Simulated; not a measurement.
# Charge state −2 of V_La in LiLaO2 (P2_1/c), part 2 of 2

Wanted: the geometry of V_La at charge −2 in LiLaO2 (P2_1/c), and the states that it brings. We take a cell of 64 host atoms with 1 La taken out.

Plane-wave PAW DFT, PBEsol; relaxation and single points of a defect supercell at fixed charge in a uniform background.

So far: The starting structure; Relaxing the atoms, PBEsol.

## (3) Single point on the relaxed structure

Level of this step: plane-wave PAW DFT, PBEsol; single point of a charged defect supercell on the structure relaxed with PBEsol.

The relaxed structure is kept and the sampling changed to a 2×2×2 shifted mesh. This run also reports how far each state near the gap is spread, and the spin density at the nuclei.

The sampling is now a 2×2×2 shifted mesh.

qm2_M1.point/input.yaml

```yaml
crystal:
  checkpoint: "../qm2_M1.relax.run"
  host: checkpoint
total_charge: -2
basis:
  ecutwfc: 420
  xc_grid: 2
hamiltonian:
  xc: pbesol
kpoints:
  mp_grid: { grid: [2, 2, 2], shift: [0.5, 0.5, 0.5] }
magnetization:
  spin_polarized: true
  initial_magnetization: 1
  spin_locking: { lock_magnetization: hard }
scf:
  occupations: { method: fermi_dirac, width: 0.01 }
  max_iter: 80
output:
  forces: true
  eigenvalues: true
  charged_corrections:
    epsilon: [4.5, 4.58, 4.51]
    static_epsilon: [[20.94, 0.0, 1.74], [0.0, 19.87, 0.0], [1.74, 0.0, 23.55]]
    defect_position: [0.313469, 0.497877, 0.614032]
  eigenstates: { localisation: true }
  populations: true
  efg: {}
  band_densities: [{ bands: [v1, v1] }, { bands: [c1, c1] }]
  write_density: true
  write_potential: true
  volumetric_format: npy
checkpoint:
  read: "../qm2_M1.relax.run"
  write: "../qm2_M1.point.run"
  compress: false
  write_wavefunctions: false
  write_every: 100000
```

Started as:

```sh
> dft run input.yaml --threads 4 --pin off --max-ram 14131MiB --backend cpu --events-out ev --progress --plain --runs-dir out
```

Numbers of over 12 decimals in the logs are rounded to 6 here.

The program printed:

```text
[...]
crystal.checkpoint: the structure is that of <dir>, a `relax` run, at its step 13: its result, under pbesol at a charge of -2 e; 63 atoms read, 0 with a starting moment; crystal.structure_sha256 for this input is
La: projections on atomic orbitals take those of the free atom [Kr 4d10] 4f0 5s2 5p6 5d1 6s2, of charge +0.00 (hamiltonian.pseudopotentials.projection_atoms); the dataset's partial waves leave at most 1.9e-5 of an orbital's norm unspanned inside its sphere
La: output.efg is read without spin–orbit coupling, which moves field gradients at and beside such atoms by some per cent and up to a factor of two; PAW files take it under magnetization.noncollinear and magnetization.spin_orbit
[...]
Crystal: 63 atoms, lattice volume = 819.245 Å³
Basis set: ecut = 420 eV, 16015 PW (Γ), exchange–correlation on 150×128×150 points (8 copies of the dense FFT grid, shifted against one another)
Bands: 267, of which v1, the nominal top of the filled ones, is band 204 counted from 1 (203 counted from 0)
Symmetry: 1 space group operations
[...]
k-points: 4 of 8 (time reversal used)
[...]
Stability of the state it starts from, as read at its close in the collinear treatment: not read negative (Ritz values of 1 − χ₀K, real part plus size of imaginary part, from 0.98 to 1.2, by its mixing steps under no symmetry); [...]
Starting moments: Σ|m| = 1 μB on 63 of 63 sites; this step starts from the density that it was given
[...]
iter 1 solved again at ethr=8.87e-6 eV; its pass at ethr=3.10e-3 eV (dr2=3.61e-2 eV) is discarded
[...]
SCF iter  14: F=-113687.998388 eV  HF=-113687.998388 eV  |F-HF|=1.96e-9  |Δ(HF+E_count)|=  2.76e-10  Δρ=4.70e-7 (↑1.69e-7 ↓4.70e-7)  dr2=3.86e-9  dr2_m=3.12e-10  M=1.000 μB ∫|m|=1.131 μB  ethr=2.28e-12  ⟨swp⟩=7.0  Hψ=9657  notcnv=0
SCF 1 converged in 14 iterations: F = -113687.998388 eV  dr2 = 3.86e-9
[...]
SCF converged after 14 iterations
[...]
Magnetization: 1.0000 μB (204.0000 up, 203.0000 down)
Absolute magnetization: 1.1330 μB (∫|ρ↑−ρ↓|, with the PAW one-centre terms)
[...]
Per-site moments (μB) at R_I (Å): [(-0.000199588, 0.750139), (-0.0002302, 0.794016), (-0.000119242, 0.772577), [... 60 left out ...]
Free energy (F): -113687.998388 eV
[...]
Internal energy: -113687.993413 eV  (E = F + TS)
E sigma→0 (E₀):  -113687.995900 eV
Entropy (-TS):   -0.004975 eV (-0.079 meV/atom)
Fermi energy:    8.004338 (↑ 10.009829, ↓ 7.978776) eV
[...]
--- Forces (eV/Å), atoms counted from 1 ---
  atom   1  Li    -0.00290753     0.00237670     0.01203637
  atom   2  Li     0.01789547    -0.00783390    -0.02066623
  [... 4 atoms left out ...]
  atom   7  Li    -0.00741509     0.00348177    -0.00308664
  [... 25 atoms left out ...]
  atom  33  O     -0.04537626     0.00538176     0.00933124
  [... 5 atoms left out ...]
  atom  39  O     -0.00052198    -0.03048176    -0.00700649
  atom  40  O     -0.02021272    -0.00134566     0.01170322
  [... 4 atoms left out ...]
  atom  45  O      0.02824072     0.04455621     0.00242370
  [... 2 atoms left out ...]
  atom  48  O     -0.01145583     0.02036880     0.01388331
  [... 7 atoms left out ...]
  atom  56  O      0.02364054    -0.01524613    -0.02293027
  [... 3 atoms left out ...]
  atom  60  O      0.02682933     0.01097687    -0.03664328
  [... 3 atoms left out ...]
  max |Σ_I F_I| component: 1.82e-5 eV/Å
--- PAW observables at the nuclei: V_zz in 10²¹ V/m², potentials from the cell's mean, atoms counted from 1 ---
  atom   1  Li V_zz =    -0.331224   η = 0.7319   by run symmetry: allowed
            electrostatic potential = -173.780592 V   contact ρ = 93.213767 e/Å³   contact ρ_s (e/Å³): all electrons -0.003399, valence -0.003337
  atom   2  Li V_zz =    -0.174596   η = 0.5759   by run symmetry: allowed
[...]
atom   7  Li V_zz =    +0.360352   η = 0.6999   by run symmetry: allowed
[...]
atom  33  O  V_zz =    -1.167923   η = 0.2306   by run symmetry: allowed
[...]
atom  39  O  V_zz =    +1.476361   η = 0.1712   by run symmetry: allowed
[...]
atom  40  O  V_zz =    -0.937669   η = 0.8363   by run symmetry: allowed
[...]
atom  45  O  V_zz =    -0.621444   η = 0.7104   by run symmetry: allowed
[...]
atom  48  O  V_zz =    +2.152264   η = 0.3762   by run symmetry: allowed
[...]
atom  56  O  V_zz =    -1.814104   η = 0.5924   by run symmetry: allowed
[...]
atom  60  O  V_zz =    -1.833930   η = 0.9648   by run symmetry: allowed
[...]
--- Charged-cell corrections in eV (Makov–Payne, q = -2.000 e, ε = [4.500, 4.580, 4.510] of the electrons, [[20.940, 0.000, 1.740], [0.000, 19.870, 0.000], [1.740, 0.000, 23.550]] with the ions) ---
[...]
F Makov-Payne    = n/a  (the rows are of the electrons' constant alone; dft place-levels tells what screens the charge)
[...]
--- Band table (eV; the first three rows and the last of 8) ---
[...]
[... further k-points left out ...]
--- Löwdin populations: 63 sites ---
  site symbol       q [e]    m [muB]
     0     Li      2.2604    -0.0008
     1     Li      2.2539    -0.0007
  [... 4 atoms left out ...]
     6     Li      2.2407    -0.0004
  [... 25 atoms left out ...]
    32      O      6.7101     0.0483
  [... 5 atoms left out ...]
    38      O      6.7141     0.0207
    39      O      6.6893     0.0313
  [... 4 atoms left out ...]
    44      O      6.7066     0.0458
  [... 2 atoms left out ...]
    47      O      6.8314     0.0130
  [... 7 atoms left out ...]
    55      O      6.8669     0.0099
  [... 3 atoms left out ...]
    59      O      6.7557     0.0917
  [... 3 atoms left out ...]
  spilling = 0.004692 (of n_electrons = 407.000000)
--- Band densities, each state counted as filled ---
  window                                       electrons  max residual (eV)  cut levels
  bands: [v1, v1]                    1.000000 + 1.000000             8.6e-5           0
  bands: [c1, c1]                    1.000000 + 1.000000             1.6e-4           0
```

The job ended after 4 min (4 threads of Arm Neoverse V1, shared host; peak memory 4.6 GiB; 15 min of CPU time).

Reading the cycles: dr2 is the Hartree energy of the density residual (eV), the measure of convergence; HF is the Harris–Foulkes estimate of the energy, which meets the free energy F at convergence.

Under PBEsol at a 2×2×2 shifted mesh the largest force component on this structure is 0.07 eV/Å.

States next to the filling edge at the first k-point, on the run's own zero (eigenstates.tsv). The participation number counts the atoms that a state is spread over, of 63; bands count from 0.

```tsv
spin	band	energy (eV)	occupation	participation	largest share on	share
down	197	7.739	1.00	31.0	O38	0.06
down	198	7.793	1.00	30.6	O48	0.08
down	199	7.822	1.00	29.3	O62	0.08
down	200	7.872	1.00	27.9	O60	0.09
down	201	7.890	1.00	23.1	O60	0.11
down	202	7.962	0.85	27.9	O60	0.08
down	203	8.021	0.01	27.3	O61	0.08
down	204	12.102	0.00	36.4	La17	0.06
down	205	12.158	0.00	33.5	La24	0.06
down	206	12.227	0.00	34.1	La26	0.07
down	207	12.273	0.00	31.4	La30	0.08
up	198	7.750	1.00	28.2	O48	0.10
up	199	7.779	1.00	31.3	O62	0.08
up	200	7.800	1.00	25.8	O45	0.08
up	201	7.833	1.00	24.0	O60	0.10
up	202	7.887	1.00	27.8	O45	0.09
up	203	7.928	1.00	30.4	O61	0.07
up	204	12.100	0.00	36.3	La17	0.06
up	205	12.156	0.00	33.5	La24	0.06
up	206	12.225	0.00	34.2	La26	0.07
up	207	12.270	0.00	31.4	La30	0.08
up	208	12.330	0.00	34.3	La21	0.05
```

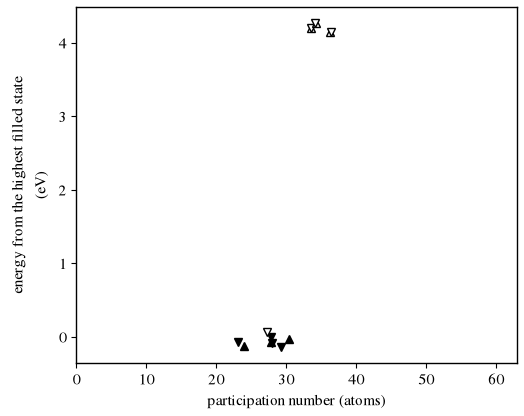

States next to the filling edge at the first k-point: energy against spread. Filled marks are occupied, open marks empty; triangles up and down are the spins.

Valence electrons by atom (Löwdin), nearest atoms first, with the excess over far atoms of the same element, which can also hold differences between inequivalent host sites (the log counts sites from 0):

```tsv
atom	distance from the centre (Å)	electrons	excess
Li7	1.75	2.241	-0.023
O56	2.59	6.867	0.174
O60	2.63	6.756	0.063
O45	2.63	6.707	0.013
Li1	2.64	2.260	-0.004
O40	2.68	6.689	-0.004
O39	2.68	6.714	0.021
O33	2.75	6.710	0.017
```

The largest moments in the atoms' spheres: O43 0.08, O60 0.07, O61 0.06, O36 0.05, O35 0.05, O33 0.04 μB.

Isotropic hyperfine couplings from the contact spin densities (Fermi contact term with core polarisation, no dipolar part), the largest:

```tsv
atom	isotope	distance from the centre (Å)	contact spin density (e/Å³)	A (MHz)
La29	139La	3.51	-0.0713	-6.7
La25	139La	3.64	-0.0691	-6.5
La19	139La	5.80	-0.0667	-6.3
La28	139La	4.89	-0.0651	-6.1
La27	139La	5.55	-0.0595	-5.6
La17	139La	5.82	-0.0590	-5.6
La21	139La	3.78	-0.0519	-4.9
La26	139La	3.83	-0.0496	-4.7
La31	139La	4.91	-0.0468	-4.4
La20	139La	4.80	-0.0420	-4.0
```

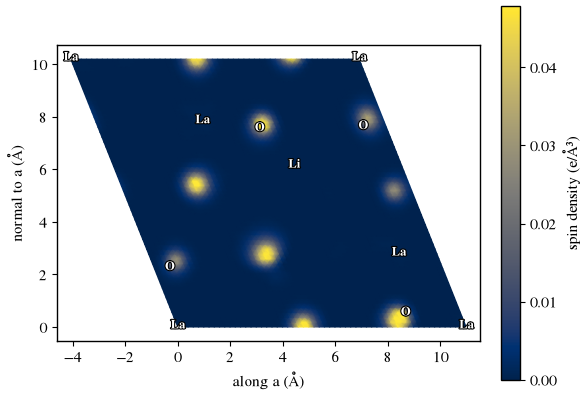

Spin density in the ac plane at fractional y = 0.498, through the centre, with atoms of Li and La and O within 0.45 Å of it.

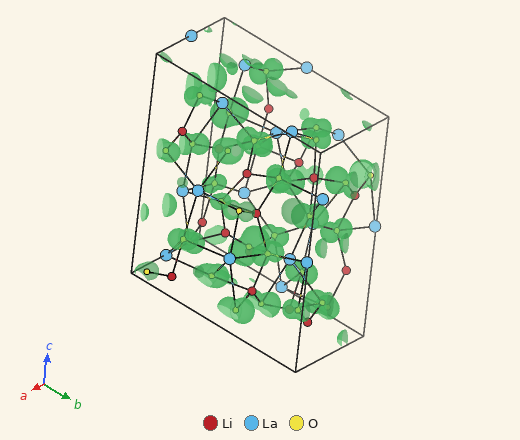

Surface of spin density = 0.0057 e/Å³, which holds about 70 % of the integral of its size. Bonds to atoms that aren't drawn are left out.

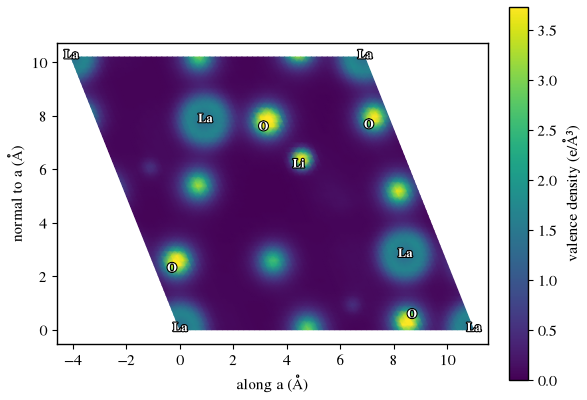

Valence density in the ac plane at fractional y = 0.498, through the centre, with atoms of Li and La and O within 0.45 Å of it. It is the smooth field of the valence electrons, not physical close to the nuclei.

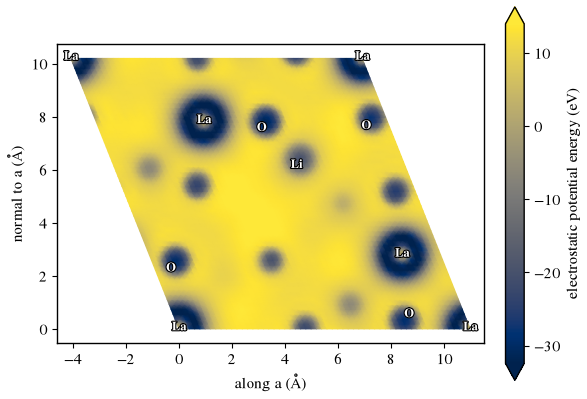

Electrostatic potential energy in the ac plane at fractional y = 0.498, through the centre, with atoms of Li and La and O within 0.45 Å of it. With pseudopotentials it is smooth inside the atoms' cores, unlike the true potential.

From the caveats of place-levels on the PBEsol run of this state at a 2×2×2 shifted mesh, each cut to its opening words:

- charge −2 (1 μB): it parts from the run at its places by a charge that spreads by about 3.4 Å along one vector (1.3 Å or more is wide), by its potential at epsilon [4.5, 4.58, [...]
- charge −2 (1 μB): its displacements don't fall off away from the defect: farther atoms stand 0.051 Å off the host's places
- charge −2 (1 μB): its moments are held at its close (magnetization.spin_locking), by a field of 0.021 eV a Bohr magneton, and its energy and levels are of the state that this [...]

## (4) Summary of results

```yaml
charge: −2
total_moment: 1.00 μB, locked in the input
energy_gained_in_the_first_finished_relaxation_of_this_state_as_set_up: 2.85 eV, from the randomly displaced start
largest_displacement_from_the_ideal_sites: 1.02 Å
atoms_nearest_to_the_centre: Li 1.75, O 2.59, O 2.63, O 2.63, Li 2.64, O 2.68, O 2.68 Å
states_at_the_filling_edge: filled in part
largest_moment_in_an_atom_s_sphere: 0.08 μB on O43; 1 other comes within a tenth of that
```

At charge −2 the cell relaxes by 2.85 eV from its start (a figure that depends in part on that start) in its first finished relaxation; after the last one (PBEsol) atoms stand up to 1.02 Å from the ideal sites. place-levels (PBEsol) holds charge −2 at 1 μB, and puts (−1/−2) at 0.08 eV and (−2/−3) at 0.31 eV above the valence top, with a gap of 3.74 eV. The energy fell by 2.854 eV from the randomly displaced start; against the sites as typed, Li7 ends farthest off, by 1.02 Å, once the mean shift is taken out. Against a neutral run at the same places, place-levels reads the difference in charge as wide (3.41 Å where it is widest against the cell, wide from 1.27 Å); the carrier so read can be that of either run. Under PBEsol at a 2×2×2 shifted mesh, some levels at the filling edge are filled in part, under a smearing of 0.01 eV. Under PBEsol the spin or a carrier reads as spread out; as far as it is, those hyperfine couplings shrink as the cell grows and aren't those of a centre alone. Keep in mind: PBEsol makes the gap too small and tends to spread out bound carriers; spin–orbit coupling, which can matter with heavy atoms, is left out.

[Logs are printed without paths, hosts, clocks, repeated set-up lines and the standing remarks that a program may print on its own settings, such as how far it seeks lower states.]

[Hosts, paths, dates, database ids (printed as entryN), source tags and the programs' standing remarks are cut or masked in the printed files.]

[A defect's name tells the site on which it was built; relaxed atoms can leave that site.]

[For some hosts the program warned that the k-mesh of the response run may be too coarse for force constants and the static dielectric constant; such warnings are not shown here.]
